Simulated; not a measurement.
**SnO: a line through an energy map**

Aim: follow the energy of SnO (P4/nmm, No. 129; 4 atoms in the cell) along one coordinate, equal normal strain along x and y, with the other held at amplitude of mode 4 (105 cm⁻¹) = 0.000 Å.

Program: an electronic-structure code. Level of theory: DFT PBE, scalar-relativistic, plane waves, PAW. These are calculated values, not measurements.

**1. The system as given**

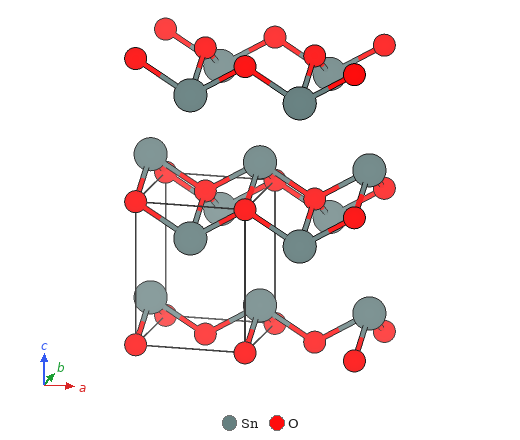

Start, viewed slightly off an axis; tin teal, oxygen red. 2×1×2 cells are drawn. Atoms on the faces are drawn again on the opposite ones.

Coordinates:

```cif
data_structure
_symmetry_space_group_name_H-M 'P 1'
_symmetry_Int_Tables_number 1
_cell_length_a 3.8673
_cell_length_b 3.8673
_cell_length_c 5.0679
_cell_angle_alpha 90.000
_cell_angle_beta 90.000
_cell_angle_gamma 90.000
_cell_volume 75.80
loop_
_atom_site_label
_atom_site_type_symbol
_atom_site_fract_x
_atom_site_fract_y
_atom_site_fract_z
_atom_site_occupancy
Sn1 Sn 0.00000 0.50000 0.22869 1
Sn2 Sn 0.50000 0.00000 0.77131 1
O1 O 0.00000 0.00000 0.00000 1
O2 O 0.50000 0.50000 0.00000 1
```

This cell was relaxed beforehand with the same method: volume 18.95 Å³/atom, gap on the mesh 0.50 eV.

**2. Plan of the line**

The energy is mapped over a normal mode and a strain (zone-centre modes of the cell shown) (x along [1 0 0], y along [0 1 0], z along [0 0 1] of the conventional cell).

The axes are (1) amplitude of mode 4 (105 cm⁻¹), largest displacement in the unstrained cell: 7 values from −0.250 Å; (2) equal normal strain along x and y: 7 values from −4.00 %.

Nothing else is relaxed (the pattern is fixed in fractional coordinates). Energies count from the relaxed high-symmetry cell. Points are written as (first, second).

The modes come from a phonon run on the reference cell, made beforehand.

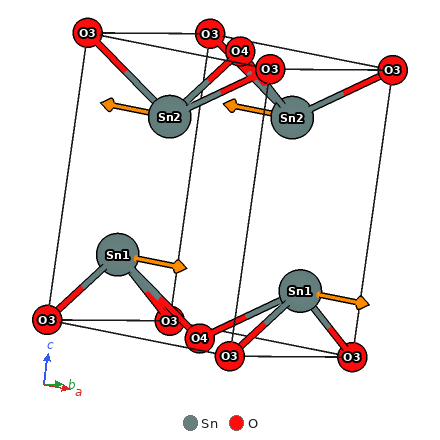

The reference structure; orange arrows give the pattern of the mode.

Displacement patterns for an amplitude of 1 (Å):

```csv
atom,x1,y1,z1
Sn1,1.000,0.000,0.000
Sn2,-1.000,0.000,0.000
O3,-0.106,0.000,0.000
O4,0.106,0.000,0.000
```

**3. The run at (0.000 Å, −4.00 %)**

Input file input.yaml:

```yaml
crystal:
  lattice:
    - [3.71258619, 0.0, 0.0]
    - [0.0, 3.71258619, 0.0]
    - [0.0, 0.0, 5.0679375214]
  atoms:
    - { symbol: Sn, position: [0.0, 0.5, 0.2286909982] }
    - { symbol: Sn, position: [0.5, 0.0, 0.7713090018] }
    - { symbol: O, position: [0.0, 0.0, 0.0] }
    - { symbol: O, position: [0.5, 0.5, 0.0] }
basis:
  ecutwfc: 520.0
kpoints:
  mp_grid: { grid: [10, 10, 8] }
hamiltonian:
  xc: pbe
scf:
  occupations: { method: gaussian, width: 0.05 }
output:
  forces: true
  stress: true
  eigenvalues: true
```

The run is started by

```console
dft run input.yaml --threads 1 --pin off --max-ram 2048MiB --backend cpu --events-out ev --progress --plain --runs-dir out
```

Output, cut to the lines that bear on the results:

```text
Warning: RAYON_NUM_THREADS=1 ignored (pool sized by the plan → 1); use --threads N
[...]
Pseudopotentials: kind: paw
Pseudopotential: Sn, paw, valence charge 14, recommended cutoff 420 eV (normal), Sn.paw
Pseudopotential: O, paw, valence charge 6, recommended cutoff 420 eV (normal), O.paw
Functional definition: PBE
[...]
Crystal: 4 atoms, lattice volume = 69.853 Å³
Basis set: ecut = 520 eV, 1891 PW (Γ), exchange–correlation on 60×60×80 points (8 copies of the dense FFT grid, shifted against one another)
Bands: 24, of which v1, the nominal top of the filled ones, is band 20 counted from 1 (19 counted from 0)
Symmetry: 16 space group operations
Space group: P4/nmm (ITA 129), of the structure as read, at distance tolerance 4.1e-5 Å
k-points: 105 of 800
[...]
SCF iter   1: F=—  HF=-13183.241160 eV  |F-HF|=—  |Δ(HF+E_count)|=         —  Δρ=2.03e-3  dr2=2.82e-3  ethr=1.77e-3  ⟨swp⟩=6.0  Hψ=11590  notcnv=0
[...]
SCF iter   6: F=-13183.241534 eV  HF=-13183.241534 eV  |F-HF|=3.10e-8  |Δ(HF+E_count)|=   5.82e-7  Δρ=6.87e-6  dr2=4.09e-8  ethr=2.50e-10  ⟨swp⟩=6.8  Hψ=11817  notcnv=0
[...]
SCF converged after 6 iterations
Free energy (F): -13183.241534 eV
[...]
E sigma→0 (E₀):  -13183.241501 eV
Entropy (-TS):   -0.000066 eV (-0.017 meV/atom)
Fermi energy:    10.344996 eV
[...]
--- Forces (eV/Å), atoms counted from 1 ---
  atom   1  Sn     0.00000000     0.00000000     0.99224362
  atom   2  Sn    -0.00000000     0.00000000    -0.99224362
  atom   3  O      0.00000000     0.00000000    -0.00000000
  atom   4  O     -0.00000000     0.00000000     0.00000000
[...]
--- Stress (GPa, compression-positive) ---
       10.436897       0.000000      -0.000000
        0.000000      10.436897      -0.000000
       -0.000000      -0.000000       5.555523
  P = ⅓ Tr σ = 8.8098 GPa (88.098 kbar)
--- Band table (eV; the first three rows and the last of 105) ---
  k-point 0: bands = ["-12.0535", "-11.5362", "-11.5044", "-11.5044", "-11.4580", "-11.4366", "-11.4071", "-11.3951", "-11.3676", "-11.3676", "-10.6129", "-7.5617", "1.8831", "3.4953", "3.5564", "3.5564", "6.3958", "6.8452", "6.8452", "10.2995", "12.3949", "14.0347", "15.2344", "15.2344"]
[...]
```

Run time: 7.7 s. Hardware: 1 thread of Intel Xeon Platinum 8488C (Sapphire Rapids), shared host; peak memory 0.5 GiB.

Energy on the map's scale: 180 meV.

**4. The run at (0.000 Å, −2.67 %)**

input.yaml: that of step 3 with these lines changed.

```diff
@@ -2,4 +2,4 @@
   lattice:
-    - [3.71258619, 0.0, 0.0]
-    - [0.0, 3.71258619, 0.0]
+    - [3.7640209778, 0.0, 0.0]
+    - [0.0, 3.7640209778, 0.0]
     - [0.0, 0.0, 5.0679375214]
@@ -22 +22,5 @@
   eigenvalues: true
+  write_density: true
+  write_potential: true
+  elf: true
+  volumetric_format: npy
```

The run is started by

```console
dft run input.yaml --threads 1 --pin off --max-ram 2048MiB --backend cpu --events-out ev --progress --plain --runs-dir out
```

Output, cut to the lines that bear on the results:

```text
Warning: RAYON_NUM_THREADS=1 ignored (pool sized by the plan → 1); use --threads N
[...]
[... 4 set-up lines as earlier in the session ...]
[...]
Crystal: 4 atoms, lattice volume = 71.802 Å³
Basis set: ecut = 520 eV, 1923 PW (Γ), exchange–correlation on 60×60×80 points (8 copies of the dense FFT grid, shifted against one another)
Bands: 24, of which v1, the nominal top of the filled ones, is band 20 counted from 1 (19 counted from 0)
[... 1 set-up line as earlier in the session ...]
Space group: P4/nmm (ITA 129), of the structure as read, at distance tolerance 4.2e-5 Å
k-points: 105 of 800
[...]
SCF iter   1: F=—  HF=-13183.343703 eV  |F-HF|=—  |Δ(HF+E_count)|=         —  Δρ=1.79e-3  dr2=2.00e-3  ethr=1.77e-3  ⟨swp⟩=6.0  Hψ=11708  notcnv=0
[...]
SCF iter   6: F=-13183.344062 eV  HF=-13183.344062 eV  |F-HF|=6.43e-8  |Δ(HF+E_count)|=   3.68e-7  Δρ=7.53e-6  dr2=4.55e-8  ethr=2.50e-10  ⟨swp⟩=11.5  Hψ=20426  notcnv=0
[...]
SCF converged after 6 iterations
Free energy (F): -13183.344062 eV
[...]
E sigma→0 (E₀):  -13183.344061 eV
Entropy (-TS):   -0.000001 eV (-0.000 meV/atom)
Fermi energy:    9.879017 eV
[...]
--- Forces (eV/Å), atoms counted from 1 ---
  atom   1  Sn     0.00000000     0.00000000     0.62788898
  atom   2  Sn     0.00000000     0.00000000    -0.62788898
  atom   3  O      0.00000000     0.00000000     0.00000000
  atom   4  O      0.00000000     0.00000000     0.00000000
[...]
--- Stress (GPa, compression-positive) ---
        6.510636       0.000000       0.000000
        0.000000       6.510636       0.000000
        0.000000       0.000000       3.415320
  P = ⅓ Tr σ = 5.4789 GPa (54.789 kbar)
--- Band table (eV; the first three rows and the last of 105) ---
[... band rows left out ...]
[...]
```

Run time: 10 s. Hardware: 1 thread of Intel Xeon Platinum 8488C (Sapphire Rapids), shared host; peak memory 0.5 GiB.

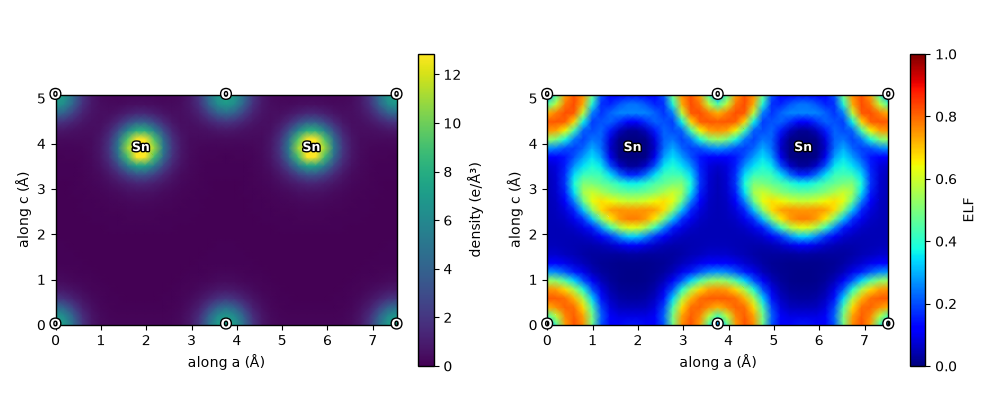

Density (left) and ELF (right) in a lattice plane of the grid's cell (edges 3.76 and 5.07 Å, at 0.000 of the third edge), which holds Sn and O. Only atoms in the plane are labelled; the density scale stops at 12.84 e/Å³. Both are smooth fields of the valence electrons: close to the nuclei they are not physical.

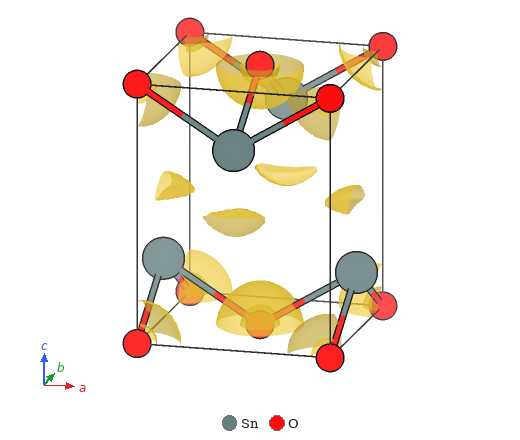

Surface of ELF = 0.71, drawn in one cell.

Outside the cores ELF peaks at 0.83 in the shell around O, 0.6 Å from O; 0.77 beside Sn, off the lines to its neighbours, 1.6 Å from Sn.

That is 77 meV from the zero.

**5. Point (0.000 Å, −1.33 %)**

input.yaml: that of step 4 with these lines changed.

```diff
@@ -2,4 +2,4 @@
   lattice:
-    - [3.7640209778, 0.0, 0.0]
-    - [0.0, 3.7640209778, 0.0]
+    - [3.8158424934, 0.0, 0.0]
+    - [0.0, 3.8158424934, 0.0]
     - [0.0, 0.0, 5.0679375214]
```

The run is started by

```console
dft run input.yaml --threads 1 --pin off --max-ram 2048MiB --backend cpu --events-out ev --progress --plain --runs-dir out
```

Output, cut to the lines that bear on the results:

```text
Warning: RAYON_NUM_THREADS=1 ignored (pool sized by the plan → 1); use --threads N
[...]
[... 4 set-up lines as earlier in the session ...]
[...]
Crystal: 4 atoms, lattice volume = 73.792 Å³
Basis set: ecut = 520 eV, 1987 PW (Γ), exchange–correlation on 60×60×80 points (8 copies of the dense FFT grid, shifted against one another)
Bands: 24, of which v1, the nominal top of the filled ones, is band 20 counted from 1 (19 counted from 0)
[... 2 set-up lines as earlier in the session ...]
k-points: 105 of 800
[...]
SCF iter   1: F=—  HF=-13183.402466 eV  |F-HF|=—  |Δ(HF+E_count)|=         —  Δρ=1.62e-3  dr2=1.45e-3  ethr=1.77e-3  ⟨swp⟩=6.1  Hψ=11815  notcnv=0
[...]
SCF iter   6: F=-13183.402812 eV  HF=-13183.402812 eV  |F-HF|=7.75e-8  |Δ(HF+E_count)|=   2.12e-7  Δρ=9.08e-6  dr2=5.74e-8  ethr=2.50e-10  ⟨swp⟩=8.2  Hψ=18280  notcnv=0
[...]
SCF converged after 6 iterations
Free energy (F): -13183.402812 eV
[...]
E sigma→0 (E₀):  -13183.402812 eV
Fermi energy:    9.427251 eV
[...]
--- Forces (eV/Å), atoms counted from 1 ---
  atom   1  Sn     0.00000000     0.00000000     0.29689599
  atom   2  Sn     0.00000000     0.00000000    -0.29689599
  atom   3  O      0.00000000     0.00000000     0.00000000
  atom   4  O      0.00000000     0.00000000    -0.00000000
[...]
--- Stress (GPa, compression-positive) ---
        3.030005       0.000000       0.000000
        0.000000       3.030005       0.000000
        0.000000       0.000000       1.575161
  P = ⅓ Tr σ = 2.5451 GPa (25.451 kbar)
--- Band table (eV; the first three rows and the last of 105) ---
[... band rows left out ...]
[...]
```

Run time: 12 s. Hardware: 1 thread of Intel Xeon Platinum 8488C (Sapphire Rapids), shared host; peak memory 0.5 GiB.

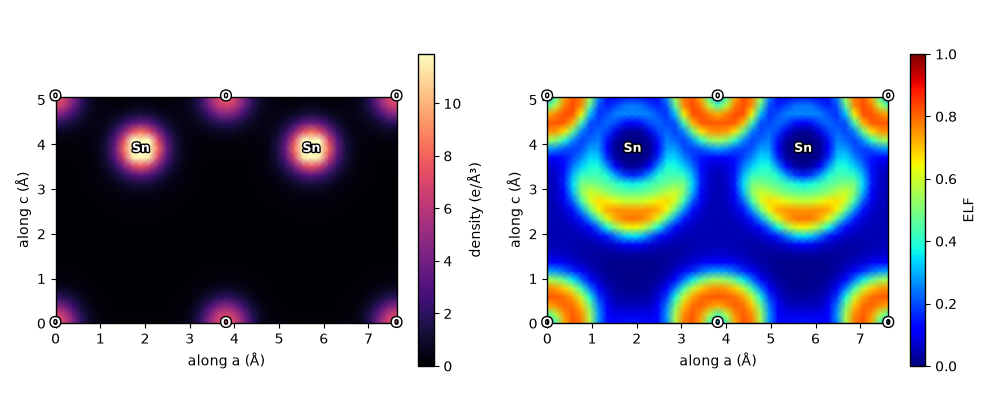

Density (left) and ELF (right) in a lattice plane of the grid's cell (edges 3.82 and 5.07 Å, at 0.000 of the third edge), which holds Sn and O. Only atoms in the plane are labelled; the density scale stops at 11.88 e/Å³. Both are smooth fields of the valence electrons: close to the nuclei they are not physical.

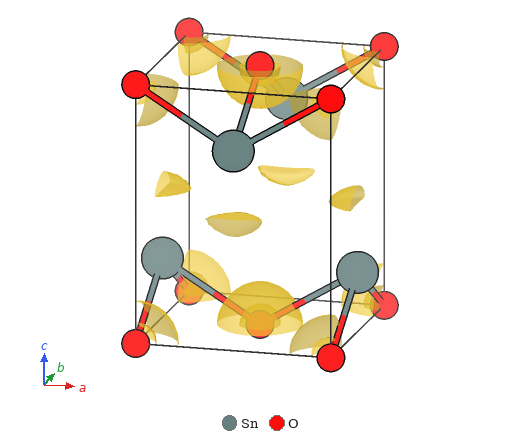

Surface of ELF = 0.73, drawn in one cell.

The highest ELF values outside the cores: 0.83 in the shell around O, 0.6 Å from O; 0.79 beside Sn, off the lines to its neighbours, 1.6 Å from Sn.

That is 18 meV from the zero.

(Part 1 of 2 ends here.)
